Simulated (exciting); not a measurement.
**Tl L₃-edge absorption of TlI, all-electron BSE**

Wanted: the near-edge spectrum and the bound core excitons at the Tl L₃ edge of TlI.

Program: exciting sodium. Level of theory: X-ray absorption, core-level Bethe-Salpeter equation, exchange and statically screened direct term, Tamm-Dancoff, all-electron LAPW+lo LDA. Results are calculated unless marked as measured.

The database entry behind the starting cell differs from later determinations by our own check (0.1 to 0.3 % short, probably kX units), so it need not match the best structure at ambient conditions.

## Step 1: The structure

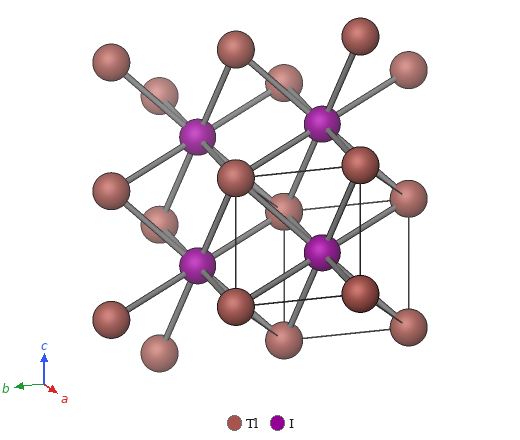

The starting structure, seen from a free direction (thallium brown, iodine purple). 1×2×2 cells are drawn. Some periodic images of atoms are drawn too.

Coordinates:

```cif
data_structure
_symmetry_space_group_name_H-M 'Pm-3m'
_symmetry_Int_Tables_number 221
_cell_length_a 4.1980
_cell_length_b 4.1980
_cell_length_c 4.1980
_cell_angle_alpha 90.000
_cell_angle_beta 90.000
_cell_angle_gamma 90.000
_cell_volume 73.98
loop_
_atom_site_label
_atom_site_type_symbol
_atom_site_symmetry_multiplicity
_atom_site_Wyckoff_symbol
_atom_site_fract_x
_atom_site_fract_y
_atom_site_fract_z
_atom_site_occupancy
Tl1 Tl 1 a 0.00000 0.00000 0.00000 1
I1 I 1 b 0.50000 0.50000 0.50000 1
```

Differences between curves are given as r.m.s. difference over r.m.s. height.

## Step 2: Ground state

The species files are the program's own, with muffin-tin radii set in the input.

Input file input.xml:

```
<input>
  <title>TlI</title>
  <structure speciespath="." autormt="false" epslat="1.0e-5">
    <crystal>
      <basevect>7.9330702697 0.0000000000 0.0000000000</basevect>
      <basevect>0.0000000000 7.9330702697 0.0000000000</basevect>
      <basevect>0.0000000000 0.0000000000 7.9330702697</basevect>
    </crystal>
    <species speciesfile="Tl.xml" rmt="2.300">
      <atom coord="0.0000000000 0.0000000000 0.0000000000"/>
    </species>
    <species speciesfile="I.xml" rmt="2.300">
      <atom coord="0.5000000000 0.5000000000 0.5000000000"/>
    </species>
  </structure>
  <groundstate do="fromscratch" xctype="LDA_PW" ngridk="4 4 4" rgkmax="7" gmaxvr="14" nempty="8" swidth="0.001" maxscl="100" epsengy="1e-5"/>
</input>
```

The run is started by

```sh
$ OMP_NUM_THREADS=1 mpirun -n 4 exciting
```

What it wrote:

```text
EXCITING SODIUM started
********************************************************************************
* Ground-state run starting from atomic densities                              *
********************************************************************************
+ Starting initialization                                                      +
 Lattice vectors (cartesian) :
      7.9330702697      0.0000000000      0.0000000000
      0.0000000000      7.9330702697      0.0000000000
      0.0000000000      0.0000000000      7.9330702697
 Reciprocal lattice vectors (cartesian) :
      0.7920244109      0.0000000000      0.0000000000
      0.0000000000      0.7920244109      0.0000000000
      0.0000000000      0.0000000000      0.7920244109
 Unit cell volume                           :     499.2567020959
 Brillouin zone volume                      :       0.4968390257
 Species :    1 (Tl)
     parameters loaded from                 :    Tl.xml
     name                                   :    thallium
     nuclear charge                         :     -81.00000000
     electronic charge                      :      81.00000000
     atomic mass                            :  372567.96410000
     muffin-tin radius                      :       2.30000000
     # of radial points in muffin-tin       :     600
     atomic positions (lattice) :
       1 :   0.00000000  0.00000000  0.00000000
 Species :    2 (I)
     parameters loaded from                 :    I.xml
     name                                   :    iodine
     nuclear charge                         :     -53.00000000
     electronic charge                      :      53.00000000
     atomic mass                            :  231332.69700000
     muffin-tin radius                      :       2.30000000
     # of radial points in muffin-tin       :     400
     atomic positions (lattice) :
       1 :   0.50000000  0.50000000  0.50000000
 Total number of atoms per unit cell        :       2
 Spin treatment                             :    spin-unpolarised
 Number of Bravais lattice symmetries       :      48
 Number of crystal symmetries               :      48
 k-point grid                               :       4    4    4
 Total number of k-points                   :      10
 k-point set is reduced with crystal symmetries
 R^MT_min * |G+k|_max (rgkmax)              :       7.00000000
 Species with R^MT_min                      :       1 (Tl)
 Maximum |G+k| for APW functions            :       3.04347826
 Maximum |G| for potential and density      :      14.00000000
 G-vector grid sizes                        :      36    36    36
 Total number of G-vectors                  :   23031
 Maximum angular momentum used for
     APW functions                          :       8
     computing H and O matrix elements      :       8
     potential and density                  :       8
     inner part of muffin-tin               :       2
 Total nuclear charge                       :    -134.00000000
 Total electronic charge                    :     134.00000000
 Total core charge                          :      98.00000000
 Total valence charge                       :      36.00000000
 Number of empty states                     :       8
 Total number of valence states             :      27
 Maximum Hamiltonian size                   :     311
 Maximum number of plane-waves              :     280
 Total number of local-orbitals             :      31
 Exchange-correlation type                  :       3
     Perdew-Wang, Phys. Rev. B 45, 13244 (1992)
 Smearing scheme                            :    Gaussian
 Smearing width                             :       0.00100000
 Using multisecant Broyden potential mixing
+ Ending initialization                                                        +
********************************************************************************
* Groundstate module started                                                   *
********************************************************************************
 Output level for this task is set to normal
+ Self-consistent loop started                                                 +
 Density and potential initialised from atomic data
+ SCF iteration number :    1                                                  +
 Total energy                               :    -27382.14223377
 _______________________________________________________________
 Fermi energy                               :         0.14736180
 Kinetic energy                             :     31038.54752835
 Coulomb energy                             :    -57874.09849299
 Exchange energy                            :      -532.98537286
 Correlation energy                         :       -13.60589628
 DOS at Fermi energy (states/Ha/cell)       :         0.00000000
 Electron charges :
     core                                   :        98.00000000
     core leakage                           :         0.00192776
     valence                                :        36.00000000
     interstitial                           :         5.68447393
     charge in muffin-tin spheres :
                  atom     1    Tl          :        78.21822621
                  atom     2     I          :        50.09729986
     total charge in muffin-tins            :       128.31552607
     total charge                           :       134.00000000
 Estimated fundamental gap                  :         0.07147530
        valence-band maximum at    3      0.5000  0.0000  0.0000
     conduction-band minimum at   10      0.5000  0.5000  0.5000
[... further iterations ...]
| Convergence targets achieved. Performing final SCF iteration                 +
 Total energy                               :    -27390.86225306
 _______________________________________________________________
 Fermi energy                               :         0.13145740
 Kinetic energy                             :     31032.32045109
 Coulomb energy                             :    -57876.53328460
 Exchange energy                            :      -533.04357655
 Correlation energy                         :       -13.60584299
 DOS at Fermi energy (states/Ha/cell)       :         0.00000000
 Electron charges :
     core                                   :        98.00000000
     core leakage                           :         0.00191623
     valence                                :        36.00000000
     interstitial                           :         5.74474288
     charge in muffin-tin spheres :
                  atom     1    Tl          :        78.31499383
                  atom     2     I          :        49.94026328
     total charge in muffin-tins            :       128.25525712
     total charge                           :       134.00000000
 Estimated fundamental gap                  :         0.05755846
        valence-band maximum at    3      0.5000  0.0000  0.0000
     conduction-band minimum at   10      0.5000  0.5000  0.5000
+ Self-consistent loop stopped                                                 +
 STATE.OUT is written
********************************************************************************
* Groundstate module stopped                                                   *
********************************************************************************
 Total time spent (seconds)                 :        23.35
- CAUTION! Warnings have been written in file WARNING.OUT !                    -
| EXCITING SODIUM stopped                                                      =
```

The job ended after 24 s (4 MPI ranks of Arm Neoverse V2, shared host).

The warnings file holds hints only, no warning.

The mesh shows a gap of 1.57 eV. Core levels (Dirac, from the valence top):

```csv
atom,level,energy (eV)
Tl,3s1/2,-3622.0
Tl,3p1/2,-3348.1
Tl,3p3/2,-2889.3
Tl,3d3/2,-2436.6
Tl,3d5/2,-2338.6
Tl,4s1/2,-803.7
Tl,4p1/2,-685.8
Tl,4p3/2,-574.0
Tl,4d3/2,-381.4
Tl,4d5/2,-360.5
Tl,4f5/2,-111.6
Tl,4f7/2,-107.0
Tl,5s1/2,-125.6
```

## Step 3: A richer basis for the empty states

Each species file gets more local orbitals, built from u and its energy derivative at 0.15 Ha and u at 0.9 Ha.

input.xml is that of step 2.

Input file SPECIES.xml, added lines:

```
<lo l="L">  <!-- L = 0, 1, 2, and 3 from Cs on -->
  <wf matchingOrder="0" trialEnergy="0.1500" searchE="false"/>
  <wf matchingOrder="1" trialEnergy="0.1500" searchE="false"/>
  <wf matchingOrder="0" trialEnergy="0.9000" searchE="false"/>
</lo>
```

The run is started by

```sh
$ OMP_NUM_THREADS=1 mpirun -n 4 exciting
```

What it wrote:

```text
EXCITING SODIUM started
********************************************************************************
* Ground-state run starting from atomic densities                              *
********************************************************************************
+ Starting initialization                                                      +
[... lattice and species ...]
 Spin treatment                             :    spin-unpolarised
 Number of Bravais lattice symmetries       :      48
[...]
+ Self-consistent loop stopped                                                 +
 STATE.OUT is written
********************************************************************************
* Groundstate module stopped                                                   *
********************************************************************************
 Total time spent (seconds)                 :        20.47
- CAUTION! Warnings have been written in file WARNING.OUT !                    -
| EXCITING SODIUM stopped                                                      =
[key lines of the parts left out:]
Total energy                               :    -27390.86256203
Fermi energy                               :         0.13157151
```

It took 22 s on 4 MPI ranks.

Against the first ground state the total energy moves by -4 meV an atom and the gap by 0.00 eV.

(Part 1 of 3 ends here.)

[Banner, clock and machine lines of the logs are left out without a mark of their own.]

[Logs are printed without paths, hosts, clocks, repeated set-up lines and the standing remarks that a program may print on its own settings, such as how far it seeks lower states.]

[Hosts, paths, dates, database ids (printed as entryN), source tags and the programs' standing remarks are cut or masked in the printed files.]
